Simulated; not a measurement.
## N_i (6-fold void) (0) in a 72-atom cell of GaN (P6_3mc)

One charge state (0) of a self-interstitial in GaN (P6_3mc), run in a cell of 72 host atoms with 1 N put in.

Main program and level: unnamed code; plane-wave PAW DFT, r2SCAN; relaxation and single points of a defect supercell.

## 1. Starting point

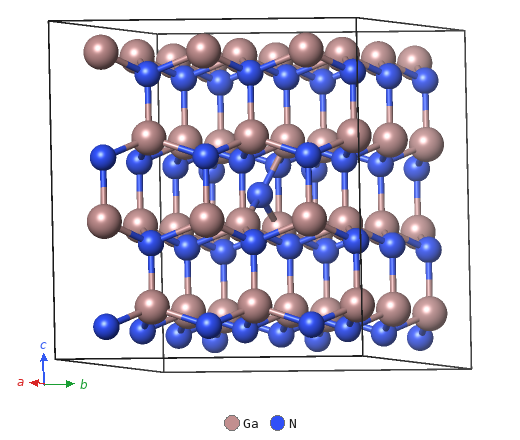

The starting structure, seen slightly off an axis (gallium pink, nitrogen blue). Some periodic images of atoms are drawn too.

The cell holds 73 atoms: 36 Ga and 37 N. Its edges and angles: a = 9.550 Å, b = 9.550 Å, c = 10.368 Å, α = 90.0°, β = 90.0°, γ = 120.0°. It derives from GaN (space group P6_3mc). Nearest the centre at fractional (0.721, 0.776, 0.344): N73 at 0.00 Å, Ga65 at 1.87 Å, N67 at 1.87 Å, Ga41 at 1.87 Å, N43 at 1.87 Å, N68 at 1.87 Å, Ga66 at 1.87 Å, N35 at 2.91 Å.

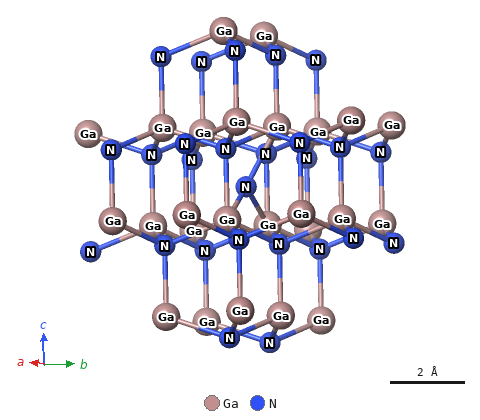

The atoms within 5 Å of the centre.

Structure file:

```xyz
73
Lattice="9.5498 0.0000 0.0000 -4.7749 8.2704 0.0000 0.0000 0.0000 10.3677" Properties=species:S:1:pos:R:3 pbc="T T T"
Ga    1.5916    0.9189    2.5873
Ga    0.0000    1.8379    5.1792
N     1.5916    0.9189    4.5405
N     0.0000    1.8379    1.9486
Ga    1.5916    0.9189    7.7711
Ga    0.0000    1.8379   10.3630
N     1.5916    0.9189    9.7243
N     0.0000    1.8379    7.1324
Ga    0.0000    3.6757    2.5873
Ga   -1.5916    4.5947    5.1792
N     0.0000    3.6757    4.5405
N    -1.5916    4.5947    1.9486
Ga    0.0000    3.6757    7.7711
Ga   -1.5916    4.5947   10.3630
N     0.0000    3.6757    9.7243
N    -1.5916    4.5947    7.1324
Ga   -1.5916    6.4325    2.5873
Ga   -3.1833    7.3515    5.1792
N    -1.5916    6.4325    4.5405
N    -3.1833    7.3515    1.9486
Ga   -1.5916    6.4325    7.7711
Ga   -3.1833    7.3515   10.3630
N    -1.5916    6.4325    9.7243
N    -3.1833    7.3515    7.1324
Ga    4.7749    0.9189    2.5873
Ga    3.1833    1.8379    5.1792
N     4.7749    0.9189    4.5405
N     3.1833    1.8379    1.9486
Ga    4.7749    0.9189    7.7711
Ga    3.1833    1.8379   10.3630
N     4.7749    0.9189    9.7243
N     3.1833    1.8379    7.1324
Ga    3.1833    3.6757    2.5873
Ga    1.5916    4.5947    5.1792
N     3.1833    3.6757    4.5405
N     1.5916    4.5947    1.9486
Ga    3.1833    3.6757    7.7711
Ga    1.5916    4.5947   10.3630
N     3.1833    3.6757    9.7243
N     1.5916    4.5947    7.1324
Ga    1.5916    6.4325    2.5873
Ga    0.0000    7.3515    5.1792
N     1.5916    6.4325    4.5405
N     0.0000    7.3515    1.9486
Ga    1.5916    6.4325    7.7711
Ga    0.0000    7.3515   10.3630
N     1.5916    6.4325    9.7243
N     0.0000    7.3515    7.1324
Ga    7.9582    0.9189    2.5873
Ga    6.3665    1.8379    5.1792
N     7.9582    0.9189    4.5405
N     6.3665    1.8379    1.9486
Ga    7.9582    0.9189    7.7711
Ga    6.3665    1.8379   10.3630
N     7.9582    0.9189    9.7243
N     6.3665    1.8379    7.1324
Ga    6.3665    3.6757    2.5873
Ga    4.7749    4.5947    5.1792
N     6.3665    3.6757    4.5405
N     4.7749    4.5947    1.9486
Ga    6.3665    3.6757    7.7711
Ga    4.7749    4.5947   10.3630
N     6.3665    3.6757    9.7243
N     4.7749    4.5947    7.1324
Ga    4.7749    6.4325    2.5873
Ga    3.1833    7.3515    5.1792
N     4.7749    6.4325    4.5405
N     3.1833    7.3515    1.9486
Ga    4.7749    6.4325    7.7711
Ga    3.1833    7.3515   10.3630
N     4.7749    6.4325    9.7243
N     3.1833    7.3515    7.1324
N     3.1833    6.4138    3.5639
```

The host's dielectric constants go in as inputs: (5.83, 5.83, 6.02) for the electrons alone, (10.10, 10.10, 11.19) with the ions, computed on the host (DFPT, PBEsol, on the r2SCAN cell), and a cell off the functional's own equilibrium shifts the ionic part.

The cell's shortest repeat is 9.5 Å.

The run is spin-polarised, with the moment locked to 1 μB.

## 2. Relaxing the atoms, r2SCAN

Random displacements of about 0.05 Å break the site symmetry at the start, so that the relaxation can reach a distorted minimum if there is one. Forces are taken at one point at (¼, ¼, ¼). The electron count is odd, so at least one spin is unpaired; this run locks the moment at 1 μB.

Input file q0_M1.relax/input.yaml:

```yaml
crystal:
  lattice:
    - [3.18327254, 0.0, 0.0]
    - [-1.59163627, 2.75679489, 0.0]
    - [0.0, 0.0, 5.18383161]
  atoms:
    - { symbol: Ga, position: [0.66666667, 0.33333333, 0.49910624] }
    - { symbol: Ga, position: [0.33333333, 0.66666667, 0.99910624] }
    - { symbol: "N", position: [0.66666667, 0.33333333, 0.87589376] }
    - { symbol: "N", position: [0.33333333, 0.66666667, 0.37589376] }
  supercell: [3, 3, 2]
  defects:
    - { interstitial: { symbol: "N", position: [0.72109, 0.775513, 0.34375] } }
basis:
  ecutwfc: 500
  xc_grid: 2
hamiltonian:
  xc: r2scan
  pseudopotentials: { kind: paw, paw: { folder: soft_1 } }
kpoints:
  mp_grid: { grid: [1, 1, 1], shift: [0.25, 0.25, 0.25] }
magnetization:
  spin_polarized: true
  initial_magnetization: 1
  spin_locking: { lock_magnetization: hard }
scf:
  occupations: { method: fixed }
  max_iter: 60
output:
  forces: true
  charged_corrections: { epsilon: [5.83, 5.83, 6.02], static_epsilon: [10.1, 10.1, 11.19] }
relax:
  f_tol: 0.02
  max_steps: 80
  random_displacement: { amplitude: 0.05, seed: 4264 }
checkpoint:
  write: "../q0_M1.relax.run"
  compress: false
  write_wavefunctions: true
  write_every: 100000
```

On the command line:

```sh
$ dft run input.yaml --threads 6 --pin off --max-ram 37683MiB --backend cuda --events-out ev --progress --plain --runs-dir out
```

Numbers of over 12 decimals in the logs are rounded to 6 here.

Output:

```text
[... repeated set-up lines and file paths are left out, and long positions are rounded to six places ...]
Warning: This run holds its total moment fixed (magnetization.spin_locking.lock_magnetization: hard) and mixes its density by anderson or broyden (scf.mixing.algorithm, typed or taken by auto). [...]
Engine: dft, x86_64-unknown-linux-gnu
Pseudopotentials: kind: paw
Pseudopotential: Ga, paw, valence charge 13, recommended cutoff 500 eV (meta_gga), soft_1/Ga.paw
Pseudopotential: N, paw, valence charge 5, recommended cutoff 500 eV (meta_gga), soft_1/N.paw
Functional definition: r2SCAN
  parameter k0 = 0.174
  parameter k1 = 0.065
  parameter a1 = 4.9479
  exchange = r2scan_x(k0 = k0, k1 = k1, a1 = a1)
  correlation = r2scan_c
device memory: the entry about to start is reckoned to put 7.6 GiB on a device that reports 60.2 GiB free
GPU FFT provider: cuFFT
GPU libraries: cuBLAS 13.8.2, cuFFT 12.4.0, cuSOLVER 12.3.4
Crystal: 73 atoms, lattice volume = 818.845 Å³
Basis set: ecut = 500 eV, 20899 PW (Γ), exchange–correlation on 144×144×160 points (8 copies of the dense FFT grid, shifted against one another)
Bands: 400, of which v1, the nominal top of the filled ones, is band 327 counted from 1 (326 counted from 0)
Symmetry: 1 space group operations
k-points: 1
Non-local potential: Ga, projectors of the file, l = 0: 2, l = 1: 2, l = 2: 3, l = 3: 1
Non-local potential: N, projectors of the file, l = 0: 2, l = 1: 2, l = 2: 1
PAW form: soft (Blöchl's): semilocal exchange-correlation on the pseudo side does not see the compensation charge
PAW frozen core: Ga, regenerated for the run's functional (the file was generated under x = pbe(κ = 0.804, μ = 0.219515), c = pbe(β = 0.066725))
PAW frozen core: N, regenerated for the run's functional (the file was generated under x = pbe(κ = 0.804, μ = 0.219515), c = pbe(β = 0.066725))
PAW one-centre angular grid: Ga, 590 points (default); XC on 160 Gauss nodes
PAW one-centre angular grid: N, 302 points (default); XC on 160 Gauss nodes
Initial density: superposition of atomic densities (chi_scale 0.1, normalization cell, long waves kept (reshape's long-wave potential 0.23 eV rms))
Starting moments: Σ|m| = 1 μB on 73 of 73 sites
Initial wavefunctions: pseudopotential atomic-orbital guess
GPU buffer pool allocated for 414720 grid points (all kernels)
GPU transforms: local potential: pruned to the plane-wave sphere, on 72×72×75; band sums: pruned to the plane-wave sphere, on 72×72×80
Functional: x = r2scan, c = r2scan; τ floored in thin density (d = 2e-4 eV/Å³)
SCF iter   1: F=—  HF=-150742.219887 eV  |F-HF|=—  |Δ(HF+E_count)|=         —  Δρ=5.96e-2 (↑5.78e-2 ↓5.96e-2)  dr2=8.99e1  dr2_τ=2.59e0  dr2_m=2.51e-1  M=1.000 μB ∫|m|=1.050 μB  β_m=1.20  ethr=3.10e-3  ⟨swp⟩=4.0  Hψ=2108  notcnv=0  defer=136
preconditioner: auto → Resta (q_TF=auto, 2.627 Å⁻¹)  ε∞=4.4  [insulator: Δε(μ)=0.344 eV  Ē_g=17.864 eV  n_scr=236 (ndim 8)  ℏωp=33.2 eV  f_vac=0.000  ε∞_Penn≈4.4]
spin=Collinear: Resta preconditioning applied to the charge; magnetization (m = ρ↑ − ρ↓) channel mixes plain (no charge-response kernel on spin).
SCF iter   2: F=—  HF=-150727.840049 eV  |F-HF|=—  |Δ(HF+E_count)|=    1.44e1  Δρ=3.76e-2 (↑3.76e-2 ↓3.71e-2)  dr2=3.23e1  dr2_τ=1.35e-1  dr2_m=1.09e-2  M=1.000 μB ∫|m|=1.182 μB  β_m=1.20  ethr=3.10e-3  ⟨swp⟩=2.0  Hψ=1533  notcnv=0  defer=136  κ⁻¹=1.0e0(r=1)
SCF iter   3: F=—  HF=-150725.283936 eV  |F-HF|=—  |Δ(HF+E_count)|=    2.56e0  Δρ=1.75e-2 (↑1.69e-2 ↓1.75e-2)  dr2=5.29e0  dr2_τ=3.12e-2  dr2_m=5.90e-3  M=1.000 μB ∫|m|=1.192 μB  β_m=1.20  ethr=3.10e-3  ⟨swp⟩=2.0  Hψ=1195  notcnv=0  defer=140  κ⁻¹=7.8e-2(r=2)
SCF iter   4: F=—  HF=-150725.277817 eV  |F-HF|=—  |Δ(HF+E_count)|=   6.12e-3  Δρ=9.44e-3 (↑9.44e-3 ↓9.24e-3)  dr2=1.61e0  dr2_τ=1.51e-2  dr2_m=1.24e-3  M=1.000 μB ∫|m|=1.171 μB  β_m=1.20  ethr=8.10e-4  ⟨swp⟩=2.0  Hψ=1209  notcnv=0  defer=140  κ⁻¹=1.1e-2(r=3)
SCF iter   5: F=—  HF=-150725.185922 eV  |F-HF|=—  |Δ(HF+E_count)|=   9.19e-2  Δρ=2.53e-3 (↑2.53e-3 ↓2.34e-3)  dr2=9.88e-2  dr2_τ=9.28e-4  dr2_m=2.20e-3  M=1.000 μB ∫|m|=1.163 μB  β_m=1.20  ethr=2.46e-4  ⟨swp⟩=2.0  Hψ=1325  notcnv=0  defer=143  κ⁻¹=4.6e-4(r=4)
SCF iter   6: F=—  HF=-150725.233733 eV  |F-HF|=—  |Δ(HF+E_count)|=   4.78e-2  Δρ=1.83e-3 (↑1.58e-3 ↓1.83e-3)  dr2=4.35e-2  dr2_τ=2.59e-4  dr2_m=3.96e-4  M=1.000 μB ∫|m|=1.171 μB  β_m=1.20  ethr=1.51e-5  ⟨swp⟩=3.0  Hψ=1327  notcnv=0  defer=143  κ⁻¹=3.7e-4(r=5)
SCF iter   7: F=—  HF=-150725.261965 eV  |F-HF|=—  |Δ(HF+E_count)|=   2.82e-2  Δρ=8.41e-4 (↑8.41e-4 ↓8.24e-4)  dr2=1.16e-2  dr2_τ=7.53e-5  dr2_m=1.40e-4  M=1.000 μB ∫|m|=1.172 μB  β_m=1.20  ethr=6.66e-6  ⟨swp⟩=3.0  Hψ=1327  notcnv=0  defer=143  κ⁻¹=9.4e-5(r=6)
SCF iter   8: F=—  HF=-150725.260019 eV  |F-HF|=—  |Δ(HF+E_count)|=   1.95e-3  Δρ=2.35e-4 (↑2.35e-4 ↓2.28e-4)  dr2=1.09e-3  dr2_τ=1.48e-5  dr2_m=2.79e-5  M=1.000 μB ∫|m|=1.168 μB  β_m=1.20  ethr=1.77e-6  ⟨swp⟩=2.0  Hψ=1427  notcnv=0  defer=143  κ⁻¹=2.6e-5(r=7)
SCF iter   9: F=—  HF=-150725.262392 eV  |F-HF|=—  |Δ(HF+E_count)|=   2.37e-3  Δρ=1.27e-4 (↑1.27e-4 ↓1.17e-4)  dr2=2.00e-4  dr2_τ=2.28e-6  dr2_m=2.84e-6  M=1.000 μB ∫|m|=1.169 μB  β_m=1.20  ethr=1.67e-7  ⟨swp⟩=2.0  Hψ=1389  notcnv=0  defer=132  κ⁻¹=3.6e-6(r=8)
SCF iter  10: F=—  HF=-150725.262706 eV  |F-HF|=—  |Δ(HF+E_count)|=   3.15e-4  Δρ=8.66e-5 (↑8.66e-5 ↓7.70e-5)  dr2=8.48e-5  dr2_τ=9.09e-7  dr2_m=8.25e-7  M=1.000 μB ∫|m|=1.169 μB  β_m=1.20  ethr=3.07e-8  ⟨swp⟩=2.0  Hψ=1321  notcnv=0  defer=132  κ⁻¹=1.5e-6(r=8)
SCF iter  11: F=—  HF=-150725.262927 eV  |F-HF|=—  |Δ(HF+E_count)|=   2.20e-4  Δρ=3.77e-5 (↑3.77e-5 ↓3.63e-5)  dr2=1.91e-5  dr2_τ=1.72e-7  dr2_m=2.25e-7  M=1.000 μB ∫|m|=1.169 μB  β_m=1.20  ethr=1.30e-8  ⟨swp⟩=2.0  Hψ=1321  notcnv=0  defer=132  κ⁻¹=2.0e-6(r=8)
SCF iter  12: F=-150725.262949 eV  HF=-150725.262947 eV  |F-HF|=1.20e-6  |Δ(HF+E_count)|=   2.09e-5  Δρ=2.19e-5 (↑2.09e-5 ↓2.19e-5)  dr2=7.57e-6  dr2_τ=4.72e-8  dr2_m=4.48e-8  M=1.000 μB ∫|m|=1.169 μB  ethr=1.53e-9  ⟨swp⟩=3.0  Hψ=2114  notcnv=0
SCF 1 converged in 12 iterations: F = -150725.262949 eV  dr2 = 7.57e-6
  greatest PAW one-centre occupation: 0.995 electrons in one spin orbital (limit 2), on the Ga atom at site 65 (counted from 0), in its partial waves of l = 2
relax step   1: F+E_penalty+E_count = -150725.26294864 eV  Δ(F+E_penalty+E_count) = +0.000e0 eV  max|allowed force component| = 4.889e0 eV/Å  Δτ_max = 0.0000 Å  (12 SCF iters, dr2 threshold 1.00e-5 eV, accepted)
[... the SCF cycles and remarks between the steps are left out from here to the last step ...]
[...]
SCF iter   3: F=—  HF=-150731.536967 eV  |F-HF|=—  |Δ(HF+E_count)|=   2.04e-3  Δρ=2.31e-4 (↑2.03e-4 ↓2.31e-4)  dr2=5.54e-4  dr2_τ=2.37e-6  dr2_m=7.70e-6  M=1.000 μB ∫|m|=1.153 μB  β_m=1.20  ethr=1.79e-7  ⟨swp⟩=2.0  Hψ=1320  notcnv=0  defer=134  κ⁻¹=8.3e-2(r=2)
SCF iter   4: F=—  HF=-150731.534977 eV  |F-HF|=—  |Δ(HF+E_count)|=   1.99e-3  Δρ=9.83e-5 (↑9.40e-5 ↓9.83e-5)  dr2=1.60e-4  dr2_τ=7.83e-7  dr2_m=2.75e-7  M=1.000 μB ∫|m|=1.153 μB  β_m=1.20  ethr=8.48e-8  ⟨swp⟩=2.0  Hψ=1320  notcnv=0  defer=134  κ⁻¹=1.3e-2(r=3)
SCF iter   5: F=—  HF=-150731.535019 eV  |F-HF|=—  |Δ(HF+E_count)|=   4.14e-5  Δρ=4.23e-5 (↑4.23e-5 ↓3.68e-5)  dr2=3.02e-5  dr2_τ=1.85e-7  dr2_m=4.59e-7  M=1.000 μB ∫|m|=1.153 μB  β_m=1.20  ethr=2.45e-8  ⟨swp⟩=2.0  Hψ=1319  notcnv=0  defer=134  κ⁻¹=2.3e-3(r=4)
SCF iter   6: F=—  HF=-150731.537456 eV  |F-HF|=—  |Δ(HF+E_count)|=   2.44e-3  Δρ=1.69e-5 (↑1.62e-5 ↓1.69e-5)  dr2=6.72e-6  dr2_τ=5.22e-8  dr2_m=1.52e-7  M=1.000 μB ∫|m|=1.153 μB  β_m=1.20  ethr=4.62e-9  ⟨swp⟩=2.0  Hψ=1319  notcnv=0  defer=134  κ⁻¹=1.7e-3(r=5)
SCF iter   7: F=—  HF=-150731.537456 eV  |F-HF|=—  |Δ(HF+E_count)|=   3.28e-7  Δρ=8.09e-6 (↑8.09e-6 ↓6.84e-6)  dr2=1.18e-6  dr2_τ=1.62e-8  dr2_m=5.24e-8  M=1.000 μB ∫|m|=1.153 μB  β_m=1.20  ethr=1.03e-9  ⟨swp⟩=2.0  Hψ=1319  notcnv=0  defer=134  κ⁻¹=1.5e-4(r=6)
SCF iter   8: F=—  HF=-150731.537456 eV  |F-HF|=—  |Δ(HF+E_count)|=   4.08e-7  Δρ=4.66e-6 (↑4.66e-6 ↓4.03e-6)  dr2=3.03e-7  dr2_τ=4.09e-9  dr2_m=4.11e-9  M=1.000 μB ∫|m|=1.153 μB  β_m=1.20  ethr=1.81e-10  ⟨swp⟩=2.0  Hψ=1319  notcnv=0  defer=134  κ⁻¹=6.0e-5(r=7)
SCF iter   9: F=—  HF=-150731.537456 eV  |F-HF|=—  |Δ(HF+E_count)|=   2.24e-7  Δρ=2.85e-6 (↑1.57e-6 ↓2.85e-6)  dr2=6.34e-8  dr2_τ=1.13e-9  dr2_m=6.19e-9  M=1.000 μB ∫|m|=1.153 μB  β_m=1.20  ethr=1.53e-11  ⟨swp⟩=4.0  Hψ=2484  notcnv=0  κ⁻¹=8.4e-6(r=8)
SCF iter  10: F=—  HF=-150731.537457 eV  |F-HF|=—  |Δ(HF+E_count)|=   6.77e-8  Δρ=1.54e-6 (↑8.07e-7 ↓1.54e-6)  dr2=1.90e-8  dr2_τ=2.46e-10  dr2_m=2.48e-9  M=1.000 μB ∫|m|=1.153 μB  β_m=1.20  ethr=9.71e-12  ⟨swp⟩=3.5  Hψ=2115  notcnv=0  κ⁻¹=1.0e-5(r=8)
SCF iter  11: F=-150731.537457 eV  HF=-150731.537457 eV  |F-HF|=5.24e-10  |Δ(HF+E_count)|=   1.98e-8  Δρ=5.11e-7 (↑2.76e-7 ↓5.11e-7)  dr2=3.20e-9  dr2_τ=4.69e-11  dr2_m=3.32e-10  M=1.000 μB ∫|m|=1.153 μB  ethr=2.92e-12  ⟨swp⟩=3.5  Hψ=2115  notcnv=0
SCF 27 converged in 11 iterations: F = -150731.537457 eV  dr2 = 3.20e-9
relax step  27: F+E_penalty+E_count = -150731.53745657 eV  Δ(F+E_penalty+E_count) = -1.270e-4 eV  max|allowed force component| = 9.803e-3 eV/Å  Δτ_max = 0.0046 Å  (11 SCF iters, accepted)
NSCF: frozen V_eff on 1 k-points
the band table was solved once a step of the walk had ended and its energy, with any forces and stress, was formed, with the checks that follow a solve (3684 applications of the Hamiltonian). They found nothing against the state; [...]
iter 1 solved again at ethr=1.00e-12 eV; its pass at ethr=3.10e-3 eV (dr2=3.97e-9 eV) is discarded
SCF iter   1: F=—  HF=-150731.537457 eV  |F-HF|=—  |Δ(HF+E_count)|=         —  Δρ=5.10e-7 (↑2.76e-7 ↓5.10e-7)  dr2=3.18e-9  dr2_τ=4.62e-11  dr2_m=3.30e-10  M=1.000 μB ∫|m|=1.153 μB  β_m=1.20  ethr=1.00e-12  ⟨swp⟩=2.0  Hψ=2871  notcnv=0
SCF iter   2: F=-150731.537457 eV  HF=-150731.537457 eV  |F-HF|=3.49e-10  |Δ(HF+E_count)|=   1.98e-9  Δρ=4.25e-7 (↑2.45e-7 ↓4.25e-7)  dr2=2.31e-9  dr2_τ=1.28e-11  dr2_m=1.05e-10  M=1.000 μB ∫|m|=1.153 μB  ethr=1.00e-12  ⟨swp⟩=2.0  Hψ=1461  notcnv=0
SCF 28 converged in 2 iterations: F = -150731.537457 eV  dr2 = 2.31e-9
NSCF: frozen V_eff on 1 k-points
the band table was solved once a step of the walk had ended and its energy, with any forces and stress, was formed, with the checks that follow a solve (2861 applications of the Hamiltonian). They found nothing against the state; [...]
SCF converged after 2 iterations
Stability not checked: this state was not tested for a lower state beside it, because the mixer in use, unlike msr1, does not test its closes by its own steps (another_mixer; see scf.mixing.algorithm and scf.lower_state_search)
Magnetization: 1.0000 μB (327.0000 up, 326.0000 down)
Absolute magnetization: 1.1566 μB (∫|ρ↑−ρ↓|, with the PAW one-centre terms)
Spin contamination: 0.0065 ħ² per cell (⟨S²⟩ above its minimum at these occupations)
Per-site moments (μB) at R_I (Å): [(1.640575905990364e-5, 0.801055), (0.000960847, 0.790428), (-0.000343628, 0.801744), [... 70 left out ...]
Free energy (F): -150731.537457 eV
Harris-Foulkes:  -150731.537457 eV  (|F-HF|=3.49e-10)
Internal energy: -150731.537457 eV  (E = F + TS)
E sigma→0 (E₀):  -150731.537457 eV
Fermi energy:    10.955911 (↑ 10.716712, ↓ 10.955911) eV
--- Per-component energies (eV) ---
  E_band       = -479.630131
  E_kinetic    = 8804.927933
  E_local      = -51057.527613  (includes V_loc(G=0)·N_el)
  E_nonlocal   = -1871.626729
  E_hartree    = 32398.222075
  E_xc         = -4235.420254
  E_vxc        = -5132.184634  (∫ρ·V_xc dr)
  E_paw        = -77222.893016  (= ΣΔE_a)
  E_vpaw       = -16299.633237  (= ΣTr[D̂ρ^β])
  E_aug_tail   = 0.000911  (compensation charges beyond the density's cutoff)
  E_vtau       = 279.969423  (kinetic-family band-sum trace: ∫τ·v_τ [+ j·A + Jᵃ·Aᵃ] dr)
  E_ewald      = -57522.616515
  E_core_change = -24.604250  (= ΣΔE_core)
  E_smearing   = -0.000000  (= −TS)
  E_closure    = -0.000000  (closes the sum)
  Σ components = -150731.537457   (vs F -150731.537457, Δ=0.00e0)
--- Forces (eV/Å), atoms counted from 1 ---
  atom   1  Ga     0.00255513    -0.00076116    -0.00311982
  atom   2  Ga     0.00290864     0.00295293    -0.00252912
  [... 30 atoms left out ...]
  atom  33  Ga     0.00270287    -0.00388365     0.00392881
  [... 1 atom left out ...]
  atom  35  N      0.00428213    -0.00095599     0.00038672
  [... 5 atoms left out ...]
  atom  41  Ga    -0.00449524     0.00163167     0.00252548
  [... 1 atom left out ...]
  atom  43  N     -0.00629916    -0.00099606     0.00189635
  [... 16 atoms left out ...]
  atom  60  N      0.00284716    -0.00218781    -0.00060801
  [... 4 atoms left out ...]
  atom  65  Ga     0.00254498     0.00121329    -0.00197121
  atom  66  Ga    -0.00038680    -0.00098109    -0.00450852
  atom  67  N     -0.00374694    -0.00280973    -0.00043738
  atom  68  N      0.00324792     0.00582403    -0.00829259
  [... 4 atoms left out ...]
  atom  73  N      0.00712758     0.00411834    -0.00531160
  max |Σ_I F_I| component: 2.07e-3 eV/Å
--- Band table (eV) ---
  k-point 0 ↑: bands = ["-10.3636", "-7.0725", "-6.8844", "-6.8414", [... 392 left out ...] "18.8182", "18.9315", "19.0007", "19.0906"]
  k-point 0 ↓: bands = ["-9.8328", "-7.0656", "-6.8820", "-6.8283", [... 392 left out ...] "18.8481", "18.9641", "19.0346", "19.1083"]
--- Relaxed structure (27 steps of the walk, 22 accepted, 0 SCFs on fresh bases) ---
  F+E_penalty+E_count = -150731.53745657 eV   max|allowed force component| = 9.803e-3 eV/Å
  atoms:
    - { symbol: Ga, position: [0.225367, 0.111518, 0.248943] }
    - { symbol: Ga, position: [0.114552, 0.222972, 0.498897] }
    [... 30 atoms left out ...]
    - { symbol: Ga, position: [0.557790, 0.447340, 0.248626] }
    [... 1 atom left out ...]
    - { symbol: N, position: [0.556238, 0.446262, 0.438009] }
    [... 5 atoms left out ...]
    - { symbol: Ga, position: [0.565492, 0.784407, 0.224599] }
    [... 1 atom left out ...]
    - { symbol: N, position: [0.511085, 0.757483, 0.497020] }
    [... 16 atoms left out ...]
    - { symbol: N, position: [0.780326, 0.555567, 0.187844] }
    [... 4 atoms left out ...]
    - { symbol: Ga, position: [0.893229, 0.778706, 0.246344] }
    - { symbol: Ga, position: [0.809936, 0.900138, 0.498761] }
    - { symbol: N, position: [0.900259, 0.775506, 0.434762] }
    - { symbol: N, position: [0.790680, 0.893859, 0.175519] }
    [... 4 atoms left out ...]
    - { symbol: N, position: [0.620486, 0.805568, 0.399848] }
```

Elapsed: 62 s, on 1 × NVIDIA H100 80GB HBM3 with 6 threads of AMD EPYC 7R13 (Zen 3), shared host; peak memory 2.4 GiB.

[end of part 1 of 2]

[Logs are printed without paths, hosts, clocks, repeated set-up lines and the standing remarks that a program may print on its own settings, such as how far it seeks lower states.]

[Hosts, paths, dates, database ids (printed as entryN), source tags and the programs' standing remarks are cut or masked in the printed files.]

[A defect's name tells the site on which it was built; relaxed atoms can leave that site.]

[For some hosts the program warned that the k-mesh of the response run may be too coarse for force constants and the static dielectric constant; such warnings are not shown here.]
